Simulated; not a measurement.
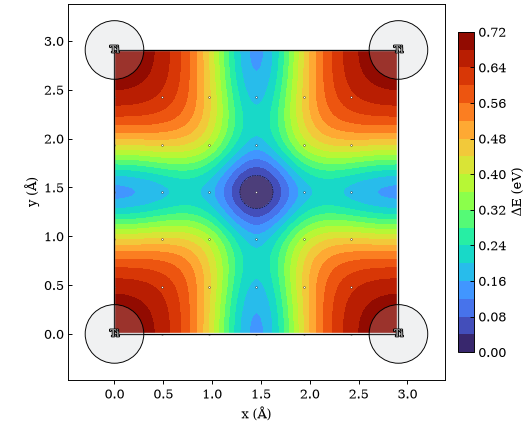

Cl on a Ti(100) slab cut from the Fm-3m phase, its upper half relaxed before the scan (3 atoms of substrate and one adsorbate in a 1 × 1 cell). Cl is moved over the surface cell; relaxed at each place: the height of the adsorbate's atoms; substrate rigid; the origin of the map has the adsorbate above Ti3. Places are given modulo a cell vector. The map is drawn in real space over the plane of the surface. Grid: 6 × 6 points; 10 points were computed and 26 follow by symmetry. All energies are given in eV relative to the lowest grid point. With one adsorbate in each 1 × 1 cell, its nearest image is 2.9 Å away, so neighbouring adsorbates interact. These are results of an electronic-structure code, DFT PBE, scalar-relativistic, plane waves, PAW, not measurements. Settings: cutoff 420 eV, k-mesh 9×9×1, gaussian smearing 0.1 eV, no spin polarisation.

Drawn: filled contours, dots at the grid points, labelled circles for the atoms of the top layer and small ones for the second layer, the outline of one cell of the plane. Between grid points the surface is interpolated.

The lowest grid point is at a fourfold hollow over a second-layer Ti atom, (3/6, 3/6) of the cell vectors. There is a further well near a bridge site between two Ti atoms, (0/6, 3/6) of the cell vectors (0.15 eV above the lowest at that grid point). The highest grid point, the top site over a surface Ti atom, (0/6, 0/6) of the cell vectors, lies 0.72 eV above the lowest. On the interpolated surface the easiest way out of the lowest well to the well at a bridge site between two Ti atoms, (0/6, 3/6) of the cell vectors passes a barrier of about 0.21 eV. At the lowest point the adsorbate has 4 Ti at 2.57 Å as nearest neighbours, at the highest 1 Ti at 2.17 Å. Its relaxed height above the top atom is 1.54 Å at the lowest and 2.17 Å at the highest point.

Cl is replaced by S; all else is set up alike.

What does this change do to the map?

Answer. The lowest place stays at a fourfold hollow over a second-layer Ti atom, (3/6, 3/6) of the cell vectors. The span from the lowest to the highest grid point grows from 0.72 to 1.84 eV. The easiest pass out of the lowest well goes from about 0.21 to about 1.3 eV on the interpolated surfaces. In the new map: at the lowest point the adsorbate has 4 Ti at 2.36 Å as nearest neighbours, at the highest 1 Ti at 2.32 Å. Its relaxed height above the top atom is 1.16 Å at the lowest and 2.32 Å at the highest point.

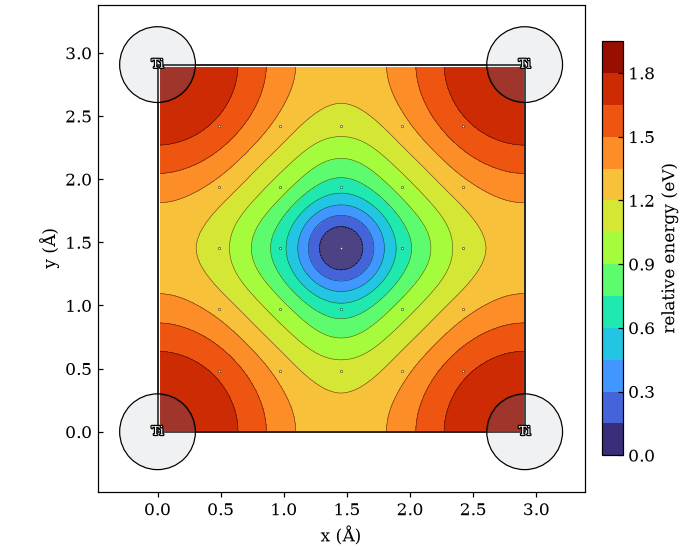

The map after the change, on a colour scale of its own. In the figure: filled contours, dots at the grid points, labelled circles for the atoms of the top layer and small ones for the second layer, the outline of one cell of the plane. Between grid points the surface is interpolated.

PAW datasets: the set soft_1.

Timing: of two timed runs behind this (inputs of 4 atoms), the shorter needed 2 min of wall time and the longer 6.7 min, on one thread of AMD EPYC 9R45 (Zen 5) or Arm Neoverse V2. Launch command: `dft run input.yaml --threads 1 --pin off --max-ram 3072MiB --backend cpu --events-out ev --progress --plain --runs-dir out`. The hosts were shared, so the times are rough. The program was a development build.
